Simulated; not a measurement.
# Counting the atoms in a cell of YGe

YGe (space group Cmcm, No. 63), with a = 4.211 Å, b = 10.505 Å and c = 3.873 Å. This is the relaxed structure, by LDA.

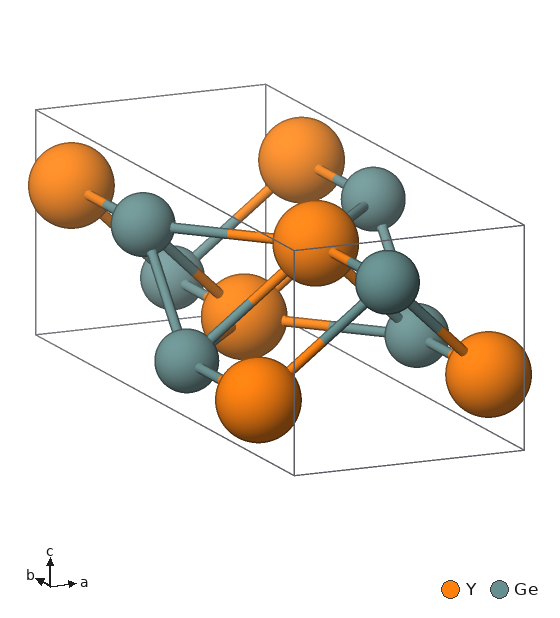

The picture shows more atoms than one cell owns: a corner is shared by eight cells, an edge by four and a face by two. That gives:

| element | place | drawn | share of each | atoms |
| --- | --- | --- | --- | --- |
| Y | on a face | 4 | 1/2 | 2 |
| Y | inside | 2 | 1 | 2 |
| Ge | on a face | 4 | 1/2 | 2 |
| Ge | inside | 2 | 1 | 2 |

So the cell holds 4 Y and 4 Ge, which is four formula units of YGe.

Its volume is 171.32 Å³ and the atoms in it weigh 646.14 u, so the density is 646.14 × 1.6605 / 171.32 = 6.26 g/cm³.

The run says nothing on whether this crystal structure is the stable one.

Measured cost: 67 s on 4 threads of Arm Neoverse V2, shared host (cell relaxation, LDA, YGe, 4 atoms, k-mesh 12×12×12, cutoff 420 eV).
